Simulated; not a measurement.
Field-gradient calculation of SiB27As26 (part 1 of 4)

SiB27As26 (defect cell, 54 atoms in the cell), computed with DFT, PBE, plane waves, PAW, spin-polarised.

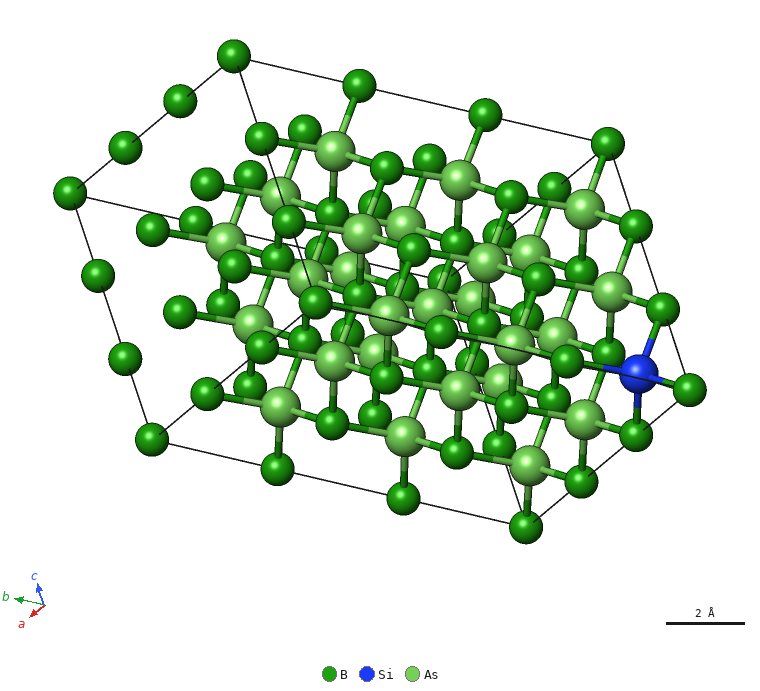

The input geometry (ball-and-stick view of the cell of the calculation, seen at an oblique angle). An atom can appear more than once, as a periodic image. Near neighbours in the periodic cell (some may lie outside the picture): B has 3 As at 2.06 to 2.07 Å and 1 Si at 2.03 to 2.04 Å; B has 4 As at 2.07 Å; Si has 4 B at 2.03 to 2.04 Å; As has 4 B at 2.06 to 2.07 Å.

## Input
```yaml
crystal:
  lattice:
    - [0.0, 7.1655, 7.1655]
    - [7.1655, 0.0, 7.1655]
    - [7.1655, 7.1655, 0.0]
  atoms:
    - { symbol: B, position: [0.0013385686, 0.0013385686, 0.0015962907] }
    - { symbol: B, position: [0.0013385223, 0.0013385223, 0.3292717106] }
    - { symbol: B, position: [0.0003876676, 0.0003876676, 0.6664809858] }
    - { symbol: B, position: [0.0012922323, 0.3290213237, 0.0016701234] }
    - { symbol: B, position: [0.0003842123, 0.3330320572, 0.3332066623] }
    - { symbol: B, position: [0.0003134024, 0.3330970206, 0.6669562935] }
    - { symbol: B, position: [0.000392493, 0.6663025501, 0.0005044454] }
    - { symbol: B, position: [0.0003678223, 0.6667879048, 0.3332473889] }
    - { symbol: B, position: [0.0004781668, 0.6660306968, 0.6663623165] }
    - { symbol: B, position: [0.3290213237, 0.0012922323, 0.0016701234] }
    - { symbol: B, position: [0.3330320572, 0.0003842123, 0.3332066623] }
    - { symbol: B, position: [0.3330970206, 0.0003134024, 0.6669562935] }
    - { symbol: B, position: [0.3330668282, 0.3330668282, 0.0005072801] }
    - { symbol: B, position: [0.3333327513, 0.3333327513, 0.3335097993] }
    - { symbol: B, position: [0.3330414841, 0.3330414841, 0.6669962423] }
    - { symbol: B, position: [0.3331546315, 0.6668007551, 0.0004721299] }
    - { symbol: B, position: [0.3330635145, 0.6667925499, 0.3331961849] }
    - { symbol: B, position: [0.3333755276, 0.666648995, 0.6667579674] }
    - { symbol: B, position: [0.6663025501, 0.000392493, 0.0005044454] }
    - { symbol: B, position: [0.6667879048, 0.0003678223, 0.3332473889] }
    - { symbol: B, position: [0.6660306968, 0.0004781668, 0.6663623165] }
    - { symbol: B, position: [0.6668007551, 0.3331546315, 0.0004721299] }
    - { symbol: B, position: [0.6667925499, 0.3330635145, 0.3331961849] }
    - { symbol: B, position: [0.666648995, 0.3333755276, 0.6667579674] }
    - { symbol: B, position: [0.6662277973, 0.6662277973, 0.0005349123] }
    - { symbol: B, position: [0.6666578086, 0.6666578086, 0.3334918624] }
    - { symbol: B, position: [0.666676651, 0.666676651, 0.6667572902] }
    - { symbol: Si, position: [0.0834746493, 0.0834746493, 0.0836467881], spin: 1.0 }
    - { symbol: As, position: [0.0828849621, 0.0828849621, 0.4160914608] }
    - { symbol: As, position: [0.0829292924, 0.0829292924, 0.7520071184] }
    - { symbol: As, position: [0.0828723454, 0.4158552571, 0.0831604759] }
    - { symbol: As, position: [0.0832846556, 0.4166816967, 0.4169544117] }
    - { symbol: As, position: [0.0828407335, 0.4159571619, 0.7520694196] }
    - { symbol: As, position: [0.0829508937, 0.7516713389, 0.0832150386] }
    - { symbol: As, position: [0.0828808966, 0.7518264376, 0.4161626498] }
    - { symbol: As, position: [0.083177054, 0.7500995297, 0.7503534576] }
    - { symbol: As, position: [0.4158552571, 0.0828723454, 0.0831604759] }
    - { symbol: As, position: [0.4166816967, 0.0832846556, 0.4169544117] }
    - { symbol: As, position: [0.4159571619, 0.0828407335, 0.7520694196] }
    - { symbol: As, position: [0.4166585522, 0.4166585522, 0.0835537876] }
    - { symbol: As, position: [0.4166719239, 0.4166719239, 0.4169778448] }
    - { symbol: As, position: [0.4164568777, 0.4164568777, 0.7504454839] }
    - { symbol: As, position: [0.4159636589, 0.7516998573, 0.08315326] }
    - { symbol: As, position: [0.4164702405, 0.7501709093, 0.4167470845] }
    - { symbol: As, position: [0.4164854427, 0.750218754, 0.7504769381] }
    - { symbol: As, position: [0.7516713389, 0.0829508937, 0.0832150386] }
    - { symbol: As, position: [0.7518264376, 0.0828808966, 0.4161626498] }
    - { symbol: As, position: [0.7500995297, 0.083177054, 0.7503534576] }
    - { symbol: As, position: [0.7516998573, 0.4159636589, 0.08315326] }
    - { symbol: As, position: [0.7501709093, 0.4164702405, 0.4167470845] }
    - { symbol: As, position: [0.750218754, 0.4164854427, 0.7504769381] }
    - { symbol: As, position: [0.7500666479, 0.7500666479, 0.0834870546] }
    - { symbol: As, position: [0.7502173067, 0.7502173067, 0.4167606729] }
    - { symbol: As, position: [0.7501289895, 0.7501289895, 0.7503927744] }
magnetization:
  spin_polarized: true
kpoints:
  mp_grid: { grid: [2, 2, 2] }
scf:
  occupations: { method: fermi_dirac, width: 0.01 }
hamiltonian:
  xc: pbe
  pseudopotentials: { kind: paw }
output:
  forces: true
  stress: true
  populations: true
  efg:
    quadrupole_moments_barn: { B: 0.04059, As: 0.311 }
    contact_densities: true
```

Hardware: 4 threads of Intel Xeon (Sapphire Rapids), 16 GiB of memory available, shared host.

Launch command:
```bash
dft run input.yaml --threads 4 --pin off --max-ram 10240MiB --backend cpu --events-out ev --progress --plain --runs-dir out
```

## What the program printed
```
Engine: dft, x86_64-unknown-linux-gnu
Pseudopotentials: kind: paw
Pseudopotential: B, paw, valence charge 3, recommended cutoff 420 eV (normal), B.paw
Pseudopotential: Si, paw, valence charge 4, recommended cutoff 420 eV (normal), Si.paw
Pseudopotential: As, paw, valence charge 15, recommended cutoff 420 eV (normal), As.paw
Functional definition: PBE
  parameter kappa = 0.804
  parameter beta = 0.06672455060314922
  exchange = pbe_x(kappa = kappa, mu = beta*pi^2/3)
  correlation = pbe_c(beta = beta)
Crystal: 54 atoms, lattice volume = 735.816 Å³
Basis set: ecut = 420 eV, 14331 PW (Γ), exchange–correlation on 144×144×144 points (8 copies of the dense FFT grid, shifted against one another)
Bands: 292, of which v1, the nominal top of the filled ones, is band 238 counted from 1 (237 counted from 0)
Symmetry: 2 space group operations
Space group: Cm (ITA 8), of the structure as read, at distance tolerance 9.0e-5 Å
Magnetic group: BNS 8.32 (UNI 39), of the structure as read, at distance tolerance 9.0e-5 Å
k-points: 6 of 8
Non-local potential: B, projectors of the file, l = 0: 2, l = 1: 2, l = 2: 1
Non-local potential: Si, projectors of the file, l = 0: 2, l = 1: 2, l = 2: 2
Non-local potential: As, projectors of the file, l = 0: 2, l = 1: 2, l = 2: 3, l = 3: 1
PAW form: soft (Blöchl's): semilocal exchange-correlation on the pseudo side does not see the compensation charge
PAW one-centre angular grid: B, 110 points (default); XC on 64 Gauss nodes
PAW one-centre angular grid: Si, 110 points (default); XC on 64 Gauss nodes
PAW one-centre angular grid: As, 590 points (default); XC on 64 Gauss nodes
Initial density: superposition of atomic densities (chi_scale 0.1, normalization cell)
Starting moments: Σ|m| = 1 μB on 1 of 54 sites
Initial wavefunctions: pseudopotential atomic-orbital guess
Functional: x = pbe(κ = 0.804, μ = 0.2195149727645171), c = pbe(β = 0.06672455060314922)
SCF iter   1: F=—  HF=-131122.193338 eV  |F-HF|=—  |Δ(HF+E_count)|=         —  Δρ=3.86e-2 (↑3.83e-2 ↓3.86e-2)  dr2=5.62e1  dr2_m=7.37e-2  M=0.180 μB ∫|m|=0.297 μB  β_m=0.30  ethr=3.10e-3  ⟨swp⟩=5.2  Hψ=12240  notcnv=0  defer=229
preconditioner: auto → Resta (q_TF=auto, 2.536 Å⁻¹)  ε∞=4.6  [insulator: Δε(μ)=0.510 eV  Ē_g=10.563 eV  σ=0.010 eV  W_gap=0.57  n_scr=180 (ndim 8)  ℏωp=20.1 eV  f_vac=0.000  D(μ)=17.50/eV (n_scr^D=112)  ε∞_Penn≈4.6]
spin=Collinear: Resta preconditioning applied to the charge; magnetization (m = ρ↑ − ρ↓) channel mixes plain (no charge-response kernel on spin).
SCF iter   2: F=—  HF=-131111.758713 eV  |F-HF|=—  |Δ(HF+E_count)|=    1.04e1  Δρ=2.51e-2 (↑2.50e-2 ↓2.51e-2)  dr2=2.26e1  dr2_m=3.71e-2  M=0.233 μB ∫|m|=0.290 μB  β_m=0.30  ethr=3.10e-3  ⟨swp⟩=2.0  Hψ=4990  notcnv=0  defer=584
SCF iter   3: F=—  HF=-131105.592830 eV  |F-HF|=—  |Δ(HF+E_count)|=    6.17e0  Δρ=8.10e-3 (↑7.99e-3 ↓8.10e-3)  dr2=1.84e0  dr2_m=1.75e-2  M=0.245 μB ∫|m|=0.269 μB  β_m=0.30  ethr=3.10e-3  ⟨swp⟩=3.0  Hψ=4350  notcnv=0  defer=584
SCF iter   4: F=—  HF=-131105.347079 eV  |F-HF|=—  |Δ(HF+E_count)|=   2.46e-1  Δρ=2.58e-3 (↑2.51e-3 ↓2.58e-3)  dr2=1.46e-1  dr2_m=9.65e-3  M=0.237 μB ∫|m|=0.253 μB  β_m=0.30  ethr=3.88e-4  ⟨swp⟩=2.0  Hψ=5392  notcnv=0  defer=584
SCF iter   5: F=—  HF=-131105.344529 eV  |F-HF|=—  |Δ(HF+E_count)|=   2.55e-3  Δρ=1.45e-3 (↑1.42e-3 ↓1.45e-3)  dr2=2.32e-2  dr2_m=5.60e-3  M=0.223 μB ∫|m|=0.235 μB  β_m=0.30  ethr=3.07e-5  ⟨swp⟩=2.2  Hψ=4282  notcnv=0  defer=584
SCF iter   6: F=—  HF=-131105.375705 eV  |F-HF|=—  |Δ(HF+E_count)|=   3.12e-2  Δρ=8.83e-4 (↑8.83e-4 ↓8.60e-4)  dr2=4.86e-3  dr2_m=3.23e-3  M=0.208 μB ∫|m|=0.218 μB  β_m=0.30  ethr=4.88e-6  ⟨swp⟩=3.0  Hψ=5904  notcnv=0  defer=584
SCF iter   7: F=—  HF=-131105.373352 eV  |F-HF|=—  |Δ(HF+E_count)|=   2.35e-3  Δρ=5.53e-4 (↑5.41e-4 ↓5.53e-4)  dr2=4.41e-4  dr2_m=1.89e-3  M=0.193 μB ∫|m|=0.202 μB  β_m=0.30  ethr=1.02e-6  ⟨swp⟩=2.0  Hψ=5840  notcnv=0  defer=584
Mixer restart at iter 7: flushing history
spin-set hold released at iteration 7 (site moments contracting): the magnetisation degrees of freedom join the quasi-Newton model from the next iteration; the mixer history was flushed
SCF iter   8: F=—  HF=-131105.375269 eV  |F-HF|=—  |Δ(HF+E_count)|=   1.92e-3  Δρ=4.27e-4 (↑4.14e-4 ↓4.27e-4)  dr2=2.02e-4  dr2_m=1.12e-3  M=0.178 μB ∫|m|=0.186 μB  β_m=0.65  ethr=9.29e-8  ⟨swp⟩=3.0  Hψ=6976  notcnv=0  defer=584
SCF iter   9: F=—  HF=-131105.378290 eV  |F-HF|=—  |Δ(HF+E_count)|=   3.02e-3  Δρ=8.42e-5 (↑8.36e-5 ↓8.42e-5)  dr2=1.61e-5  dr2_m=4.43e-5  M=0.118 μB ∫|m|=0.124 μB  β_m=0.65  ethr=4.26e-8  ⟨swp⟩=3.0  Hψ=5256  notcnv=0  defer=584
SCF iter  10: F=—  HF=-131105.378248 eV  |F-HF|=—  |Δ(HF+E_count)|=   4.17e-5  Δρ=4.47e-5 (↑3.90e-5 ↓4.47e-5)  dr2=1.73e-6  dr2_m=1.15e-5  M=0.095 μB ∫|m|=0.101 μB  β_m=0.83  ethr=3.38e-9  ⟨swp⟩=3.0  Hψ=6748  notcnv=0  defer=584
SCF iter  11: F=—  HF=-131105.378280 eV  |F-HF|=—  |Δ(HF+E_count)|=   3.20e-5  Δρ=2.92e-5 (↑2.67e-5 ↓2.92e-5)  dr2=6.90e-7  dr2_m=5.21e-6  M=0.075 μB ∫|m|=0.080 μB  β_m=0.91  ethr=3.64e-10  ⟨swp⟩=3.0  Hψ=6748  notcnv=0  defer=584
SCF iter  12: F=—  HF=-131105.378305 eV  |F-HF|=—  |Δ(HF+E_count)|=   2.41e-5  Δρ=1.75e-5 (↑1.75e-5 ↓1.62e-5)  dr2=3.60e-7  dr2_m=1.88e-6  M=0.048 μB ∫|m|=0.051 μB  β_m=0.96  ethr=1.45e-10  ⟨swp⟩=3.4  Hψ=7078  notcnv=0  defer=584
SCF iter  13: F=—  HF=-131105.378317 eV  |F-HF|=—  |Δ(HF+E_count)|=   1.25e-5  Δρ=7.49e-6 (↑7.49e-6 ↓7.06e-6)  dr2=1.46e-7  dr2_m=3.34e-7  M=0.022 μB ∫|m|=0.023 μB  β_m=0.98  ethr=7.58e-11  ⟨swp⟩=4.0  Hψ=7344  notcnv=0  defer=584
SCF iter  14: F=—  HF=-131105.378320 eV  |F-HF|=—  |Δ(HF+E_count)|=   2.78e-6  Δρ=2.09e-6 (↑2.09e-6 ↓1.65e-6)  dr2=3.26e-8  dr2_m=1.93e-8  M=0.005 μB ∫|m|=0.005 μB  β_m=0.99  ethr=2.11e-11  ⟨swp⟩=12.7  Hψ=18773  notcnv=0
SCF iter  15: F=-131105.378320 eV  HF=-131105.378320 eV  |F-HF|=7.89e-9  |Δ(HF+E_count)|=   1.58e-7  Δρ=4.66e-7 (↑4.56e-7 ↓4.66e-7)  dr2=1.14e-8  dr2_m=3.58e-10  M=-0.000 μB ∫|m|=0.000 μB  ethr=6.87e-12  ⟨swp⟩=4.4  Hψ=10800  notcnv=0
SCF 1 converged in 15 iterations: F = -131105.378320 eV  dr2 = 1.14e-8
  greatest PAW one-centre occupation: 0.999 electrons in one spin orbital (limit 2), on the As atom at site 28 (counted from 0), in its partial waves of l = 2
```

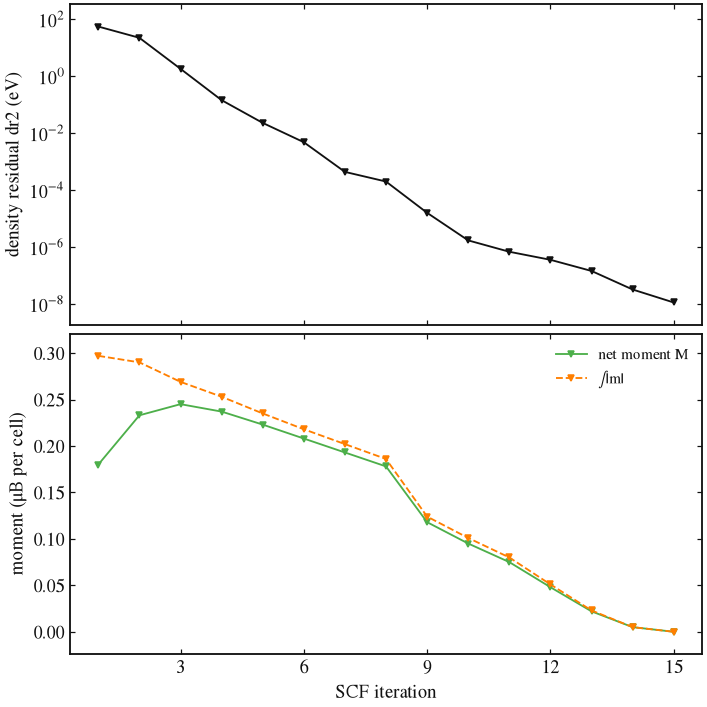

Convergence of the self-consistent field: density residual dr2 and magnetic moment against the SCF iteration. The residual falls at every step. The net moment goes from 0.2 to 0.0 μB per cell, and ∫|m| falls to zero.

```
WARN: the starting moments were not kept: the SCF closed with an absolute magnetisation of 3.3e-4 μB, where they sum to 1 μB in size (1 site). That is at most 0.1 of that sum. Measured as dr2_m measures the in/out step, that magnetisation stands 2.3e-9 eV from none, at or under the dr2_threshold of 1.0e-7 eV: it is no larger than a step whose dr2_m would equal this threshold. The system may hold no moment; this SCF shows only that its start led to no more than that. To try another start: raise the starting moments (crystal.atoms[].spin, magnetization.per_species, magnetization.initial_magnetization, or on a non-collinear deck that types none of these the spinor_matrix: blocks that start its atoms; where the total moment is fixed, keep their sum and leave initial_magnetization as it is; typed ones take the place of any that the run laid by itself, positive ones on a crystal's lanthanoids without a Hubbard term where scf.initial_density.shell_occupations: [] is typed) or, if the notice of its spin-set hold's release reads "site moments contracting" or "site moments show no strong build", lengthen the hold (scf.mixing.spin_hold: { on: { confirm: 4 } }). Each may lead to a state that holds a moment. A second SCF, from the converged charge density, with the starting moments and any scf.initial_density.shell_occupations laid on it anew, would have followed, and was not run: the deck does not ask for one (magnetization.retry_lost_moments is false, the default). To let it run, set magnetization.retry_lost_moments: true and run the deck again, where that key's refused combinations let it; where memory then withholds it, that run's warning says so.
SCF converged after 15 iterations
Magnetization: -0.0003 μB (237.4999 up, 237.5001 down)
Absolute magnetization: 0.0003 μB (∫|ρ↑−ρ↓|, with the PAW one-centre terms)
Spin contamination: 0.0000 ħ² per cell (⟨S²⟩ above its minimum at these occupations)
Per-site moments (μB) at R_I (Å): [(-2.1906348400609862e-5, 0.8407060994851749), (-6.714840387240998e-6, 0.8383268130008585), (-9.909805732092589e-6, 0.8542436611105125), (-1.1326762080513428e-5, 0.8380593919065897), (-1.5650783665721753e-6, 0.8534296162580051), (-3.002317414555691e-6, 0.8532644238899323), (-1.1044764459301016e-5, 0.8537751543443922), (-2.3947651978359688e-6, 0.8533855485352592), (-7.591988882959946e-6, 0.8535506163544115), (-1.1326762080499119e-5, 0.8380593919065897), (-1.565078366538458e-6, 0.8534296162580051), (-3.002317414586598e-6, 0.8532644238899323), (-2.203030298735187e-6, 0.8534678939436804), (8.973318765253273e-7, 0.8531068100100613), (-1.4965731322494126e-6, 0.8533223334224507), (-3.1522790103695285e-6, 0.8532406066167769), (-1.0172795441067036e-6, 0.8534232532256407), (-3.1521640293900184e-6, 0.8532945777253053), (-1.1044764459214224e-5, 0.8537751543443922), (-2.394765197824894e-6, 0.8533855485352592), (-7.591988882890609e-6, 0.8535506163544115), (-3.1522790102503514e-6, 0.8532406066167769), (-1.0172795440308556e-6, 0.8534232532256407), (-3.152164029335735e-6, 0.8532945777253053), (-8.484580513331699e-6, 0.8537503788395828), (-2.5283602148850254e-6, 0.8532735186576845), (-4.3116431286456865e-6, 0.853246731212116), (-7.208014901169091e-6, 0.8380593919065897), (-2.8274310472727974e-6, 0.8530536815181532), (-1.9320824405745585e-6, 0.8519340962335697), (-3.083998350754078e-6, 0.8530265297168026), (-1.631293404169654e-6, 0.8532644238899323), (-7.422081695383793e-7, 0.8520019388775776), (-2.591051470666563e-6, 0.8522006028148035), (-1.1458064604361367e-6, 0.8516987089766073), (2.8347491205112004e-7, 0.8537751543443922), (-3.0839983509863116e-6, 0.8530265297168026), (-1.6312934043571901e-6, 0.8532644238899323), (-7.422081697718719e-7, 0.8520019388775776), (-1.6979523618821617e-6, 0.8531068100100613), (-1.1272650548826495e-6, 0.8533223334224507), (4.198955160850155e-8, 0.8534678939436804), (-1.2225362667952381e-6, 0.8519738271880936), (-1.223158894118263e-7, 0.8532945777253053), (1.5550943696028227e-7, 0.8532406066167769), (-2.591051470353114e-6, 0.8522006028148035), (-1.1458064601994168e-6, 0.8516987089766073), (2.8347491236544306e-7, 0.8537751543443922), (-1.2225362665315166e-6, 0.8519738271880936), (-1.223158891266981e-7, 0.8532945777253053), (1.5550943721255592e-7, 0.8532406066167769), (1.556789642124994e-7, 0.8532735186576845), (1.9811904109789752e-8, 0.853246731212116), (8.255137686240798e-7, 0.8537503788395828)]
Free energy (F): -131105.378320 eV
Harris-Foulkes:  -131105.378320 eV  (|F-HF|=7.89e-9)
Internal energy: -131105.371313 eV  (E = F + TS)
E sigma→0 (E₀):  -131105.374817 eV
Entropy (-TS):   -0.007006 eV (-0.130 meV/atom)
Fermi energy:    10.508452 eV
--- Per-component energies (eV) ---
  E_band       = -5508.269077
  E_kinetic    = 4040.636505
  E_local      = -45072.532227  (includes V_loc(G=0)·N_el)
  E_nonlocal   = -17064.772110
  E_hartree    = 24917.919997
  E_xc         = -2983.208451
  E_vxc        = -3142.380090  (∫ρ·V_xc dr)
  E_paw        = -50389.342378  (= ΣΔE_a)
  E_vpaw       = 5894.935981  (= ΣTr[D̂ρ^β])
  E_aug_tail   = 0.000184  (compensation charges beyond the density's cutoff)
  E_ewald      = -44554.072832
  E_smearing   = -0.007006  (= −TS)
  E_closure    = 0.000000  (closes the sum)
  Σ components = -131105.378320   (vs F -131105.378320, Δ=0.00e0)
```

The run behind this (54 atoms in its input) took 74 s (wall time) on 4 threads of Intel Xeon Platinum 8488C (Sapphire Rapids). The machine was shared with other jobs. The program was a development build.
